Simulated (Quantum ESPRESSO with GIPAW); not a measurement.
# Chemical-shift anisotropy of ²⁹Si in SiO₂

SiO₂, tetragonal, space group I4₁/amd (No. 141). Shieldings were computed by the GIPAW method with PBEsol in Quantum ESPRESSO, after the atoms had been relaxed in the given cell. The plot shows what the Si site would give in a powder that doesn't spin, from the shielding tensor alone; couplings to other nuclei are left out, and 0.29 ppm of broadening is added. No reference line is used, so all values count from the isotropic shift.

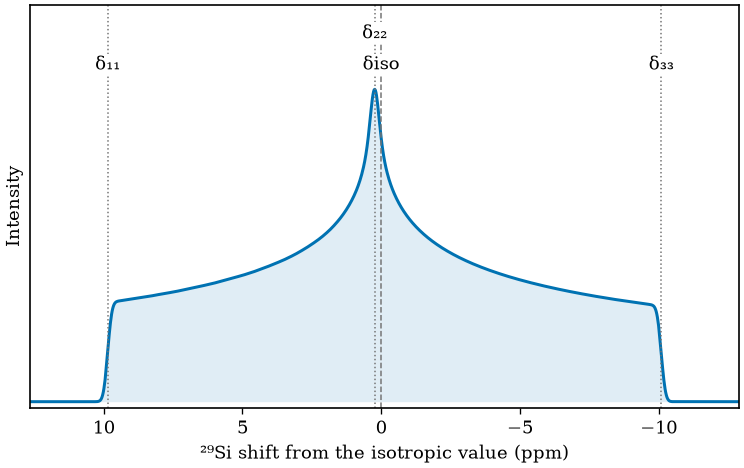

Each Si atom has four O at 1.61 to 1.62 Å, all of them bridging. The pattern begins at δ₁₁ = 9.9 ppm, peaks at δ₂₂ = 0.2 ppm and ends at δ₃₃ = −10.1 ppm: the shifts with the field along each of the tensor's own axes. The span is 20.0 ppm and the skew 0.04. Fast spinning at the magic angle would gather all this into one line at zero, the mean of the three. This is not the usual form of SiO₂, which has the space group P3₁21.

Measured cost of this study's runs, whether or not they are used above (PBEsol, SiO2, 24 atoms, k-mesh 2×2×2, cutoff 55 Ry), all on 4 MPI ranks of Arm Neoverse V2, shared host:

| program | run | wall time |
| --- | --- | --- |
| Quantum ESPRESSO's pw.x | SCF | 6.1 min |
| Quantum ESPRESSO's gipaw.x | NMR shieldings | 24 min |

Each time is that of one step. Some steps read the files of earlier runs, which need not all be listed here.

[This study's Quantum ESPRESSO runs used a patched development version (8.0dev).]
